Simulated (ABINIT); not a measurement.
Related calculations, starting from SiC (F-43m).

```
Si C
1.0
     0.00000    2.17900    2.17900
     2.17900    0.00000    2.17900
     2.17900    2.17900    0.00000
Si C
1 1
Cartesian
  0.0000 0.0000 0.0000
  1.0895 1.0895 1.0895
```

The cell and positions come from the Crystallography Open Database and are kept as given unless a step says otherwise.

G0W0 on LDA (6×6×6 mesh, Godby-Needs plasmon pole), bands and screening cutoff raised together. Program: ABINIT 10.8.3.

| run | 1000 / bands | G0W0 gap (eV) |
| --- | --- | --- |
| 529 bands, screening to 598.7 eV | 1.89 | 2.325 |
| 248 bands, screening to 359.2 eV | 4.032 | 2.300 |
| 162 bands, screening to 269.4 eV | 6.173 | 2.266 |
| 108 bands, screening to 203.5 eV | 9.259 | 2.227 |
| 69 bands, screening to 149.7 eV | 14.49 | 2.135 |

Q: Fit the values against 1000 / bands by a straight line and predict the withheld run, 365 bands, screening to 466.9 eV (1000 / bands = 2.74). How good is the prediction?

Least squares: the means are x = 7.169 and y = 2.251 eV; Σ(x − x̄)(y − ȳ) = -1.459 and Σ(x − x̄)² = 96.7, so the slope is -0.01509.

G0W0: 2.359 −0.01509 x eV, with an r.m.s. residual of 0.005 eV. It predicts 2.317 eV; the run gave 2.315 eV, a miss of −0.002 eV, 1 % of the range of the series. The prediction is good.

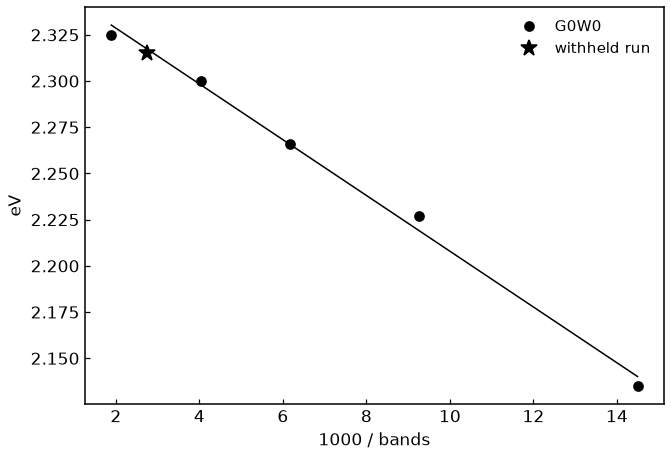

The fit and the withheld run.

The intercept estimates the gap at the basis limit on this mesh.

Limits: not at the basis limit.

Wall times in the study that this comes from, which may hold more runs than are used here (ABINIT, LDA, SiC, 2 atoms, cutoff 37 Ha), all on 4 MPI ranks of Arm Neoverse V1, shared host:

| run | k-mesh | bands | screening cutoff | frequencies | wall time |
| --- | --- | --- | --- | --- | --- |
| SCF | 8×8×8 | – | – | – | 4 s |
| states at fixed density | 6×6×6 | 537 | – | – | 16 s |
| screening | 6×6×6 | 69 | 5.5 Ha | plasmon pole | 23 s |
| G0W0 self-energy | 6×6×6 | 69 | 5.5 Ha | plasmon pole | 5 s |
| screening | 6×6×6 | 108 | 7.5 Ha | plasmon pole | 41 s |
| G0W0 self-energy | 6×6×6 | 108 | 7.5 Ha | plasmon pole | 13 s |
| screening | 6×6×6 | 162 | 9.9 Ha | plasmon pole | 70 s |
| G0W0 self-energy | 6×6×6 | 162 | 9.9 Ha | plasmon pole | 29 s |
| screening | 6×6×6 | 248 | 13.2 Ha | plasmon pole | 2.5 min |
| G0W0 self-energy | 6×6×6 | 248 | 13.2 Ha | plasmon pole | 2.1 min |
| screening | 6×6×6 | 365 | 17.2 Ha | plasmon pole | 6.4 min |
| G0W0 self-energy | 6×6×6 | 365 | 17.2 Ha | plasmon pole | 5.8 min |
| screening | 6×6×6 | 529 | 22 Ha | plasmon pole | 19 min |
| G0W0 self-energy | 6×6×6 | 529 | 22 Ha | plasmon pole | 19 min |

Each time is that of one step. Some steps read the files of earlier runs, which need not all be listed here.

[Paths, hosts, dates, memory and timing lines, banners, echoed tables and standing remarks are left out of the program output.]

[Logs are printed without paths, hosts, clocks, repeated set-up lines and the standing remarks that a program may print on its own settings, such as how far it seeks lower states.]

[Runs of the session that timed out or met a known fault of the program may be left out.]

[Hosts, paths, dates, database ids (printed as entryN), source tags and the programs' standing remarks are cut or masked in the printed files.]

[G0W0 gaps are taken among the corrected bands and points alone; a level outside them can change the order at an edge.]

[Where the unnamed code stands beside ABINIT at settings called matched, ABINIT's density can come from a denser mesh and the files from another edition; pairs whose starting gaps differed by over 0.03 eV were left out, so agreement reads better than it is.]
